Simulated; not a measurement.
**Single-point calculation, with input and output: CdS**

CdS (2 atoms in the cell), computed with DFT PBE, scalar-relativistic, plane waves, PAW, no spin polarisation.

The structure derives from an entry of the Crystallography Open Database. It belongs to a series of runs on one base structure; here: volume 25.326 Å³/atom.

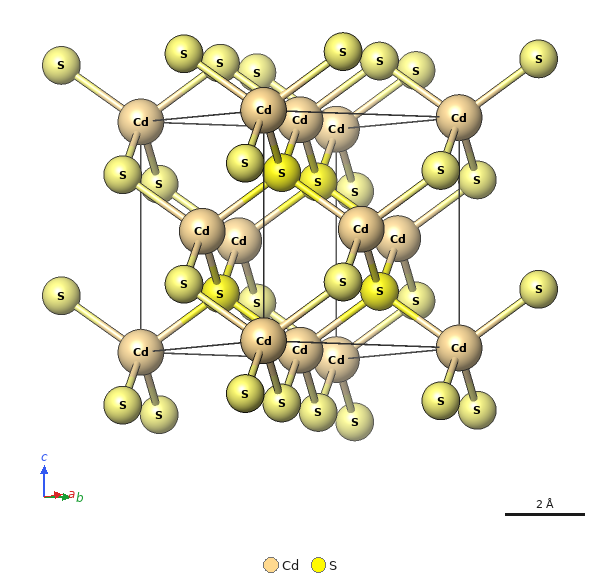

Fig. 1: The structure as given in the input (ball-and-stick view of the cell 4 times as large as that of the calculation, set on its symmetry axes, seen at an oblique angle; neighbours outside the cell are drawn fainter). Near neighbours in the crystal (not all of them lie inside the picture): Cd has 4 S at 2.54 Å; S has 4 Cd at 2.54 Å.

## Input file
```yaml
crystal:
  lattice:
    - [0.0, 2.9366599937, 2.9366599937]
    - [2.9366599937, 0.0, 2.9366599937]
    - [2.9366599937, 2.9366599937, 0.0]
  atoms:
    - { symbol: Cd, position: [0.0, 0.0, 0.0] }
    - { symbol: S, position: [0.75, 0.75, 0.75] }
basis:
  ecutwfc: 420
  ecutrho_ratio: 4
kpoints:
  mp_grid: { grid: [10, 10, 10] }
hamiltonian:
  xc: pbe
scf:
  occupations: { method: gaussian, width: 0.05 }
output:
  forces: true
  stress: true
  eigenvalues: true
```

Hardware: 8 threads of Arm Neoverse V2, 24 GiB of memory available, shared host.

Launched with:
```bash
dft run input.yaml --threads 8 --pin off --max-ram 15360MiB --backend cpu --events-out ev --progress --plain --runs-dir out
```

## Output
```
Engine: dft, aarch64-unknown-linux-gnu
Pseudopotentials: kind: paw
Pseudopotential: Cd, paw, valence charge 20, recommended cutoff 420 eV (normal), Cd.paw
Pseudopotential: S, paw, valence charge 6, recommended cutoff 420 eV (normal), S.paw
Functional definition: PBE
  parameter kappa = 0.804
  parameter beta = 0.06672455060314922
  exchange = pbe_x(kappa = kappa, mu = beta*pi^2/3)
  correlation = pbe_c(beta = beta)
Crystal: 2 atoms, lattice volume = 50.651 Å³
Basis set: ecut = 420 eV, 965 PW (Γ), exchange–correlation on 60×60×60 points (8 copies of the dense FFT grid, shifted against one another)
Bands: 17, of which v1, the nominal top of the filled ones, is band 13 counted from 1 (12 counted from 0)
Symmetry: 24 space group operations
Space group: F-43m (ITA 216), of the structure as read, at distance tolerance 3.7e-5 Å
k-points: 47 of 1000 (time reversal used)
Non-local potential: Cd, projectors of the file, l = 0: 3, l = 1: 2, l = 2: 2, l = 3: 1
Non-local potential: S, projectors of the file, l = 0: 2, l = 1: 2, l = 2: 2
PAW form: soft (Blöchl's): semilocal exchange-correlation on the pseudo side does not see the compensation charge
PAW one-centre angular grid: Cd, 590 points (default); XC on 64 Gauss nodes
PAW one-centre angular grid: S, 110 points (default); XC on 64 Gauss nodes
Initial density: superposition of atomic densities (neutral atoms: chi_scale 0, normalization atom), corrected by the library's trained network
Initial wavefunctions: pseudopotential atomic-orbital guess
Functional: x = pbe(κ = 0.804, μ = 0.2195149727645171), c = pbe(β = 0.06672455060314922)
SCF iter   1: F=—  HF=-9157.821504 eV  |F-HF|=—  |Δ(HF+E_count)|=         —  Δρ=5.96e-4  dr2=2.58e-4  ethr=1.77e-3  ⟨swp⟩=5.5  Hψ=3933  notcnv=0
preconditioner: auto → none  [insulator: Δε(μ)=1.095 eV  Ē_g=12.286 eV  σ=0.050 eV  W_gap=1.00  n_scr=14 (ndim 8)  ℏωp=22.1 eV  f_vac=0.136  D(μ)=0.00/eV (n_scr^D=0)  ε∞_Penn≈4.2]
SCF iter   2: F=—  HF=-9157.822148 eV  |F-HF|=—  |Δ(HF+E_count)|=   6.44e-4  Δρ=3.34e-4  dr2=3.36e-5  ethr=9.91e-7  ⟨swp⟩=2.5  Hψ=1859  notcnv=0
SCF iter   3: F=—  HF=-9157.822172 eV  |F-HF|=—  |Δ(HF+E_count)|=   2.37e-5  Δρ=1.17e-4  dr2=3.26e-6  ethr=1.29e-7  ⟨swp⟩=2.0  Hψ=1179  notcnv=0
SCF iter   4: F=—  HF=-9157.822191 eV  |F-HF|=—  |Δ(HF+E_count)|=   1.87e-5  Δρ=3.48e-5  dr2=2.81e-7  ethr=1.26e-8  ⟨swp⟩=2.0  Hψ=1222  notcnv=0
iter 5 did not close the SCF: its close was put off for the readings that it lacked (scf_convergence_deferred on its scf_iter line)
SCF iter   5: F=-9157.822193 eV  HF=-9157.822193 eV  |F-HF|=4.22e-8  |Δ(HF+E_count)|=   2.19e-6  Δρ=5.68e-6  dr2=2.17e-8  ethr=1.08e-9  ⟨swp⟩=2.0  Hψ=1222  notcnv=0
SCF iter   6: F=-9157.822193 eV  HF=-9157.822193 eV  |F-HF|=2.15e-9  |Δ(HF+E_count)|=   5.22e-8  Δρ=2.43e-6  dr2=2.24e-9  ethr=8.35e-11  ⟨swp⟩=2.0  Hψ=2820  notcnv=0
SCF 1 converged in 6 iterations: F = -9157.822193 eV  dr2 = 2.24e-9
  greatest PAW one-centre occupation: 1.000 electrons in one spin orbital (limit 2), on the Cd atom at site 0 (counted from 0), in its partial waves of l = 0
SCF converged after 6 iterations
Free energy (F): -9157.822193 eV
Harris-Foulkes:  -9157.822193 eV  (|F-HF|=2.15e-9)
Internal energy: -9157.822193 eV  (E = F + TS)
E sigma→0 (E₀):  -9157.822193 eV
Fermi energy:    7.172587 eV
--- Per-component energies (eV) ---
  E_band       = -512.778189
  E_kinetic    = 611.493105
  E_local      = -4042.857533  (includes V_loc(G=0)·N_el)
  E_nonlocal   = 62.167520
  E_hartree    = 1855.336138
  E_xc         = -273.728074
  E_vxc        = -308.884094  (∫ρ·V_xc dr)
  E_paw        = -4683.821599  (= ΣΔE_a)
  E_vpaw       = -545.368476  (= ΣTr[D̂ρ^β])
  E_aug_tail   = 0.000016  (compensation charges beyond the density's cutoff)
  E_ewald      = -2686.411766
  E_smearing   = -0.000000  (= −TS)
  E_closure    = -0.000000  (closes the sum)
  Σ components = -9157.822193   (vs F -9157.822193, Δ=0.00e0)
--- Forces (eV/Å), atoms counted from 1 ---
  atom   1  Cd    -0.00000000     0.00000000    -0.00000000
  atom   2  S      0.00000000    -0.00000000    -0.00000000
  max |Σ_I F_I| component: 1.02e-16 eV/Å
--- Stress (GPa, compression-positive) ---
        1.541687      -0.000000      -0.000000
       -0.000000       1.541687       0.000000
       -0.000000       0.000000       1.541687
  P = ⅓ Tr σ = 1.5417 GPa (15.417 kbar)
--- Band table (eV; the first three rows and the last of 47) ---
  k-point 0: bands = ["-94.6387", "-55.7108", "-55.7108", "-55.7108", "-5.6200", "-1.0279", "-1.0279", "-1.0279", "-0.5751", "-0.5751", "6.6208", "6.6208", "6.6208", "7.7219", "13.1510", "13.1510", "13.1510"]
  k-point 1: bands = ["-94.6387", "-55.7108", "-55.7108", "-55.7108", "-5.5812", "-1.0139", "-1.0139", "-0.9948", "-0.5759", "-0.5759", "5.8871", "6.5441", "6.5441", "8.3469", "12.9569", "13.2801", "13.2801"]
  k-point 2: bands = ["-94.6387", "-55.7110", "-55.7108", "-55.7108", "-5.4792", "-0.9796", "-0.9796", "-0.8820", "-0.5746", "-0.5746", "4.7527", "6.3528", "6.3528", "9.1040", "12.7836", "13.5450", "13.5450"]
  k-point 46: bands = ["-94.6386", "-55.7112", "-55.7111", "-55.7110", "-5.0871", "-0.8067", "-0.7828", "-0.6296", "-0.5512", "0.0065", "2.8168", "4.4818", "4.5376", "11.7336", "11.8360", "14.2121", "14.7793"]
```

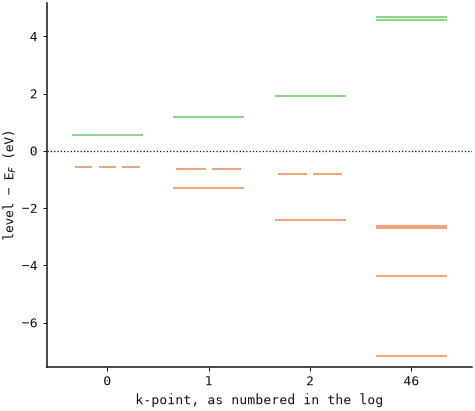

Fig. 2: Kohn–Sham levels near the Fermi level (dotted) at the few k-points that the log prints; levels within 0.02 eV of each other stand side by side. Among these points the highest filled and lowest empty levels are 1.10 eV apart, which is the gap on the mesh.

## Key numbers

- outcome: converged
- space group (tolerance 0.01 Å): F-43m (216)
- electrons treated: 26
- free energy: −9157.8222 eV
- Fermi energy: 7.173 eV
- gap on the k-point mesh: 1.10 eV
- pressure: 1.54 GPa
- largest force (length of the vector): under 0.001 eV/Å
- wall time: 0.65 s (CPU time 3 s)
- peak memory: 0.38 GiB
